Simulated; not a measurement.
# AlBFH₃SSi: trial inputs and their diagnosis

Aim: try 3 inputs for AlBFH₃SSi as typed, read how each ends, and find what has to change.

Method: the settings change from run to run; program: unnamed code, Gaussian basis.

## Step 1: The relaxed structure

The structure was relaxed beforehand with PBE0-D4 in a triple-zeta def2 set.

SMILES `F[B]1[AlH][SiH2]S1`, 8 atoms, charge 0, spin multiplicity 1.

Atoms are counted from 1 here; the program's logs count them from 0.

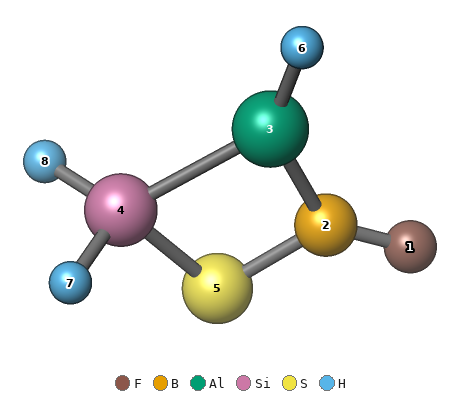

The geometry (fluorine brown, boron amber, aluminium teal, silicon pink, sulfur yellow, hydrogen blue); atoms are numbered from 1 in the order of the file.

## Step 2: Input 1

Input file in.yaml:

```yaml
crystal:
  periodic: [false, false, false]
  atoms:
    - {symbol: F, position_ang: [-3.283260, 4.968741, 2.595834]}
    - {symbol: B, position_ang: [-1.797768, 2.750448, 1.444296]}
    - {symbol: Al, position_ang: [2.201561, 0.415001, 2.253401]}
    - {symbol: Si, position_ang: [0.417747, -2.235867, -2.074542]}
    - {symbol: S, position_ang: [-3.260567, 0.877499, -1.784044]}
    - {symbol: H, position_ang: [4.957672, 0.286931, 4.399990]}
    - {symbol: H, position_ang: [1.778657, -1.918400, -5.039048]}
    - {symbol: H, position_ang: [-0.811424, -5.269972, -1.918649]}
basis:
  gaussian: {orbitals: aug-pcseg-2}
hamiltonian: {xc: {name: PBE0}}
scf: {lower_state_search: off}
output: {forces: true}
```

Command:

```console
$ dft run in.yaml --threads 2 --pin off --events-out ev --progress --plain --max-ram 4352MiB
```

Output (excerpt; [...] marks lines left out):

```text
Functional definition: PBE0
  name "PBE0"
  cite "Adamo & Barone, J. Chem. Phys. 110, 6158 (1999) doi:10.1063/1.478522"
  cite "Perdew, Burke & Ernzerhof, Phys. Rev. Lett. 77, 3865 (1996) doi:10.1103/PhysRevLett.77.3865"
  parent pbe
[...]
1587 factors; their error is unknown
[...]
mean field -28714.12527294 eV, -1055.2246406472 hartree, gradient 2.6e-6 eV, S^2 0.000000; 0 other end points of the search recorded, 0 dependent functions left out
[...]
reference -28714.12538069 eV, -1055.2246446073 hartree; 30, 30 occupied and 281, 281 virtual orbitals, 1587 factors
Total energy: -28714.12538069 eV, -1055.2246446073 hartree
Atom 0 at    -3.283260     4.968741     2.595834 Å, force     1.086483    -1.581951    -0.802018 eV/Å
Atom 1 at    -1.797768     2.750448     1.444296 Å, force    -1.240972     1.438399     0.527580 eV/Å
Atom 2 at     2.201561     0.415001     2.253401 Å, force     0.767697    -0.021412     0.604700 eV/Å
Atom 3 at     0.417747    -2.235867    -2.074542 Å, force    -0.049356    -1.113466    -1.198210 eV/Å
Atom 4 at    -3.260567     0.877499    -1.784044 Å, force     0.271449     0.052607     0.273943 eV/Å
Atom 5 at     4.957672     0.286931     4.399990 Å, force    -0.777081     0.028847    -0.611991 eV/Å
Atom 6 at     1.778657    -1.918400    -5.039048 Å, force    -0.613736    -0.160909     1.302672 eV/Å
Atom 7 at    -0.811424    -5.269972    -1.918649 Å, force     0.555517     1.357886    -0.096676 eV/Å
Dipole moment:     1.612494    -1.089028     0.154283 e Å
Checks for a lower state left out: stability, starts, cluster_reference, orbital_swaps, neighbouring_geometries, increment
```

It took 19 s on 2 threads of Intel Xeon Platinum 8488C, shared host; peak memory 1 GiB.

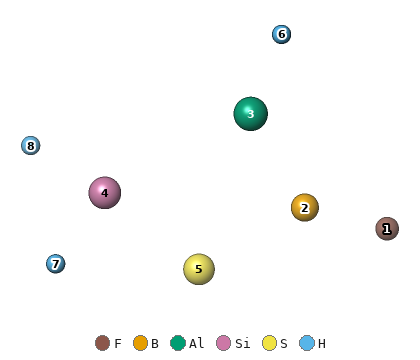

The geometry of this input.

Diagnosis: The run converged, but a converged run isn't a right one. The geometry is stretched to more than twice its size. The shortest distance is 2.91 Å (F1–B2), against 1.32 Å in the relaxed molecule. Its energy is no property of the relaxed molecule. Fix: use the relaxed coordinates.

## Step 3: Input 2

Input file in.yaml:

```yaml
crystal:
  periodic: [false, false, false]
  atoms:
    - {symbol: F, position_ang: [-1.763805, 2.314430, 1.211513]}
    - {symbol: B, position_ang: [-0.761939, 1.098241, 0.691958]}
    - {symbol: Al, position_ang: [1.139146, 0.213991, 0.866036]}
    - {symbol: Si, position_ang: [0.312680, -1.152355, -0.791173]}
    - {symbol: S, position_ang: [-1.545526, 0.226151, -0.791617]}
    - {symbol: H, position_ang: [2.426833, 0.244965, 1.835530]}
    - {symbol: H, position_ang: [0.938007, -0.983529, -2.395558]}
    - {symbol: H, position_ang: [-0.454073, -2.275751, -0.894034]}
basis:
  gaussian: {orbitals: cc-pVTZ-rifit}
hamiltonian: {xc: {name: r2SCAN}}
```

The command is unchanged.

Output:

```text
Functional definition: r2SCAN
  name "r2SCAN"
  cite "Furness, Kaplan, Ning, Perdew & Sun, J. Phys. Chem. Lett. 11, 8208 (2020) doi:10.1021/acs.jpclett.0c02405"
  cite "Furness, Kaplan, Ning, Perdew & Sun, J. Phys. Chem. Lett. 11, 9248 (2020) doi:10.1021/acs.jpclett.0c03077"
  parent r2scan
  parameter k0 = 0.174
  parameter k1 = 0.065
  parameter a1 = 4.9479
  exchange = r2scan_x(k0 = k0, k1 = k1, a1 = a1)
  correlation = r2scan_c
2120 factors; their error is unknown
mean field evaluation 1: about -28343.2813 eV, gradient 1.6e1 eV
mean field evaluation 2: about -28342.8049 eV, gradient 2.0e1 eV
mean field evaluation 4: about -28343.9866 eV, gradient 3.5e0 eV
mean field evaluation 8: about -28344.0209 eV, gradient 7.4e-1 eV
mean field evaluation 16: about -28344.0161 eV, gradient 1.3e-3 eV
mean field -28344.01608013 eV, -1041.6233786807 hartree, gradient 2.8e-5 eV, S^2 0.000000; 0 other end points of the search recorded, 0 dependent functions left out
reference -28344.01608980 eV, -1041.6233790359 hartree; 30, 30 occupied and 588, 588 virtual orbitals, 2120 factors
Total energy: -28344.01608980 eV, -1041.6233790359 hartree
```

Wall time 15 s (2 threads of Intel Xeon Platinum 8488C, shared host); peak memory 2 GiB.

**Diagnosis.** It ended without an error, which proves nothing about the input. The set cc-pVTZ-rifit is made for fitting, not for orbitals. Its coordinates are also moved off the relaxed structure. Its energy is that of an unsuitable basis. Fix: name an orbital basis such as cc-pVTZ, and keep the fitting set for the fitting key.

## Step 4: Input 3

Input file in.yaml:

```yaml
crystal:
  periodic: [false, false, false]
  atoms:
    - {symbol: F, position_ang: [-1.585950, 2.383012, 1.234429]}
    - {symbol: B, position_ang: [-0.864632, 1.426801, 0.810655]}
    - {symbol: Al, position_ang: [1.061899, 0.164777, 0.990196]}
    - {symbol: Si, position_ang: [0.254078, -1.016397, -0.857222]}
    - {symbol: S, position_ang: [-1.579044, 0.576510, -0.722881]}
    - {symbol: H, position_ang: [2.256499, 0.090446, 1.937174]}
    - {symbol: H, position_ang: [0.832295, -0.880265, -2.334498]}
    - {symbol: H, position_ang: [-0.235218, -2.460053, -0.901289]}
basis:
  gaussian: {orbitals: def2-mTZVP}
hamiltonian: {xc: {name: PBE0}, dispersion: d2}
scf: {lower_state_search: off}
```

The command is unchanged.

Output:

```text
Error: YAML parse error: error: line 14 column 45: hamiltonian.dispersion: `d2` is not `none`, `rvv10`, `d3bj`, `d3bjatm`, `d4` or a map `{method: …, s8: …, a1: …, a2_bohr: …}` (numbers without units, a2 in bohr) or `{method: …, functional: …}`
  --> <input>:14:45
   |
12 | basis:
13 |   gaussian: {orbitals: def2-mTZVP}
14 | hamiltonian: {xc: {name: PBE0}, dispersion: d2}
   |                                             ^ hamiltonian.dispersion: `d2` is not `none`, `rvv10`, `d3bj`, `d3bjatm`, `d4` or a map `{method: …, s8: …, a1: …, a2_bohr: …}` (numbers without units, a2 in bohr) or `{method: …, functional: …}`
15 | scf: {lower_state_search: off}
   |
```

Wall time 0.05 s (2 threads of Intel Xeon Platinum 8488C, shared host).

**Diagnosis.** Refused before any calculation. d2 isn't among the dispersion terms that the program offers. Its coordinates are also moved off the relaxed structure. Fix: name d3bj, d3bjatm, d4 or rvv10, or leave the key out.

## Step 5: Summary

| input | level | ended | cause | time |
| --- | --- | --- | --- | --- |
| 1 | PBE0/aug-pcseg-2 | converged | the geometry is stretched to more than twice its size | 19 s |
| 2 | r2SCAN/cc-pVTZ-rifit | converged | the set cc-pVTZ-rifit is made for fitting, not for orbitals | 15 s |
| 3 | PBE0/def2-mTZVP | refused | d2 isn't among the dispersion terms that the program offers | 0.05 s |

2 converged, 1 refused. A refusal costs next to no computing time. The dangerous case is the input that converges on a wrong geometry, charge, spin, basis or grid: often only a look at the input shows it.
